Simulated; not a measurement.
**A Fermi-surface study of LuPb₂ (space group I4/mmm, No. 139)**

Input file:

```yaml
crystal:
  lattice:
    - [-1.85305, 1.85305, 6.56]
    - [1.85305, -1.85305, 6.56]
    - [1.85305, 1.85305, -6.56]
  atoms:
    - { symbol: Lu, position: [0.0, 0.0, 0.0] }
    - { symbol: Pb, position: [0.333, 0.333, 0.0] }
    - { symbol: Pb, position: [0.667, 0.667, 0.0] }
basis:
  ecutwfc: 420
kpoints:
  mp_grid: { grid: [16, 16, 16] }
hamiltonian:
  xc: lda
scf:
  occupations: { method: gaussian, width: 0.05 }
output:
  forces: true
  eigenvalues: true
  eigenstates:
    nscf_kmesh: { grid: [24, 24, 24] }
    top_band: c6
    de_dk: true
    localisation: true
  stress: true
checkpoint:
  write: ck
  compress: false
  write_wavefunctions: false
  write_every: 100000
```

Run with:

```sh
dft run input.yaml --threads 1 --pin off --max-ram 3072MiB --backend cpu --events-out ev --progress --plain --runs-dir out
```

Level of theory: DFT LDA, scalar-relativistic, plane waves, PAW; levels and slopes on a dense k mesh at the converged density. No spin polarisation. Mesh 24×24×24, interpolated with the band slopes. Cell and positions as given, without relaxation (residual pressure −5 GPa, largest force 0.4 eV/Å).

### 1. The sheets

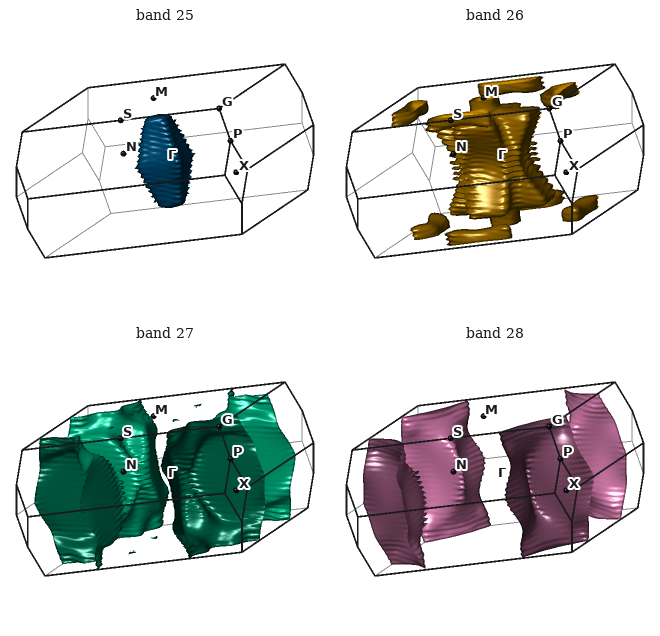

Computed Fermi surface of this crystal. Each panel holds one band. The brighter face of a sheet looks towards empty states.

**Summarise the topology of this Fermi surface.**

Four bands cross the Fermi level; this is a three-dimensional metal.

Band 25: one hole pocket centred at Γ (1.8 % of the zone).
Band 26: four hole pockets on the M–S line (each 0.47 % of the zone) and one open hole tube parallel to Γ–M.
Band 27: one open electron tube parallel to Γ–M and specks under 0.04 % of the zone, which the mesh doesn't resolve and which may come from the interpolation.
Band 28: one open electron tube parallel to Γ–M.
A pocket cut by a face of the zone is counted once with the part on the opposite face.

**How large are the density of states and the plasma frequency?**

The density of states at the Fermi level is 2.5 states/eV per primitive cell. The intraband plasma frequencies along the cartesian axes x, y and z of the cell as given are 5.6, 5.6 and 3.4 eV.

### 2. Cuts and bands

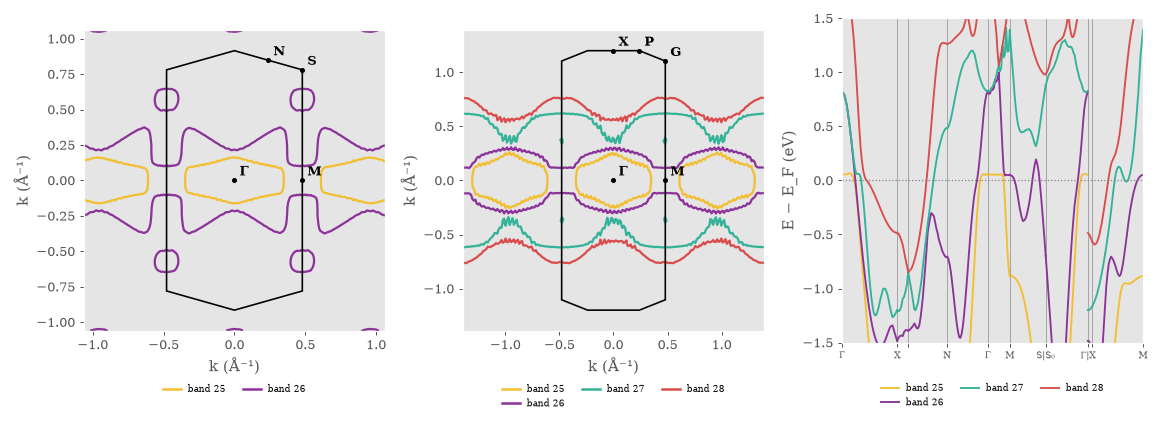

This crystal: cuts through the Fermi surface in the plane through Γ, M and N and the plane through Γ, M and X, and the bands that cross the Fermi level.

**For each band, read its level at the labelled points (eV from the Fermi level).**

```csv
band,Γ,M,X,P,N
band 25,+0.05,−0.89,below,below,below
band 26,+0.82,+0.05,−1.48,−1.39,−0.71
band 27,+0.82,+1.39,−1.20,−0.85,+0.48
band 28,above,above,−0.49,−0.85,+1.26
```

Negative values are filled states; "above" and "below" lie outside the plotted window.

### 3. Speeds

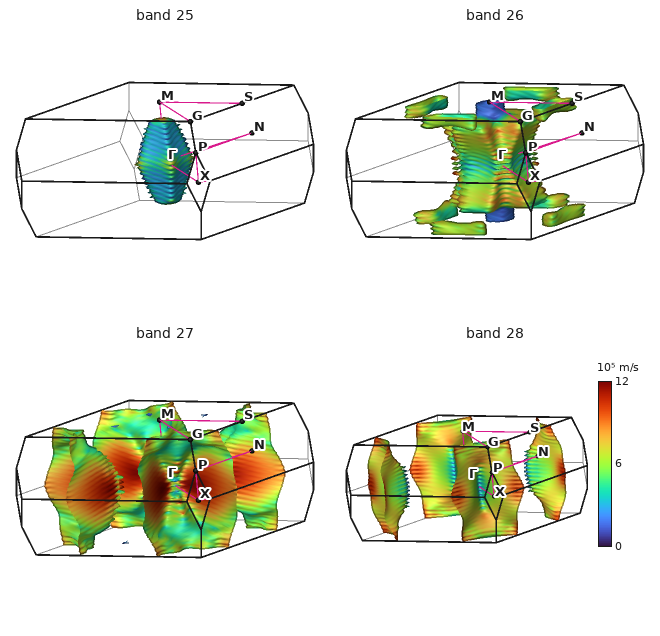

Fermi surface of this crystal, coloured by the Fermi speed.

**How fast are the electrons on each sheet?**

Band 25: 2.5 to 7.0 × 10⁵ m/s over most of the sheet, 4.5 × 10⁵ m/s on average over states. Band 26: 2.0 to 8.5 × 10⁵ m/s over most of the sheet, 5.6 × 10⁵ m/s on average over states. Band 27: 4.3 to 11 × 10⁵ m/s over most of the sheet, 6.5 × 10⁵ m/s on average over states. Band 28: 4.2 to 9.9 × 10⁵ m/s over most of the sheet, 6.8 × 10⁵ m/s on average over states.

### 4. Weight on the atoms

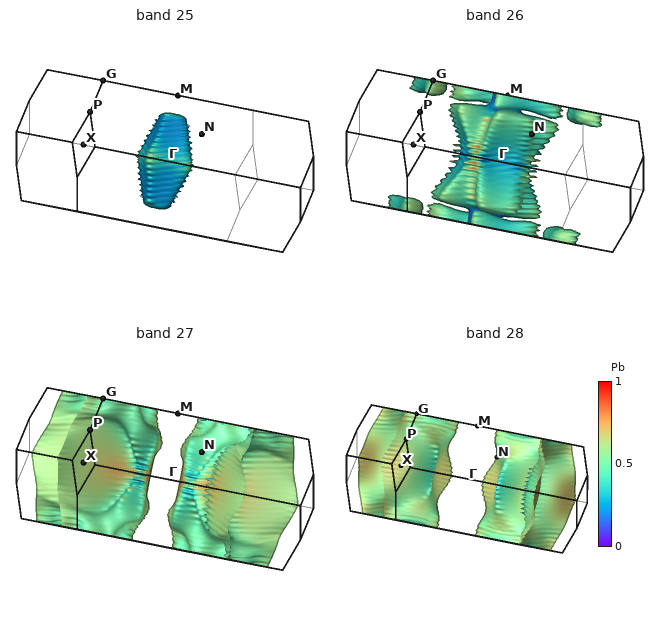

Fermi surface of this crystal, coloured by the weight of the states on Pb (Voronoi cells).

**On which elements do the states at the Fermi level lie?**

Band 25: Lu (67 %) and Pb (33 %). Band 26: Lu (58 %) and Pb (42 %). Band 27: Pb (54 %) and Lu (46 %). Band 28: Pb (56 %) and Lu (44 %).

Spin-orbit coupling is left out; with Lu and Pb it can split, shift or remove sheets. Necks and pockets thinner than about two mesh steps aren't resolved, so separate pockets may in truth be joined.

Cost: 91 s on 1 thread of AMD EPYC 9R45 96-Core Processor (Zen 5), with other jobs on the host, peak memory 1.6 GiB.
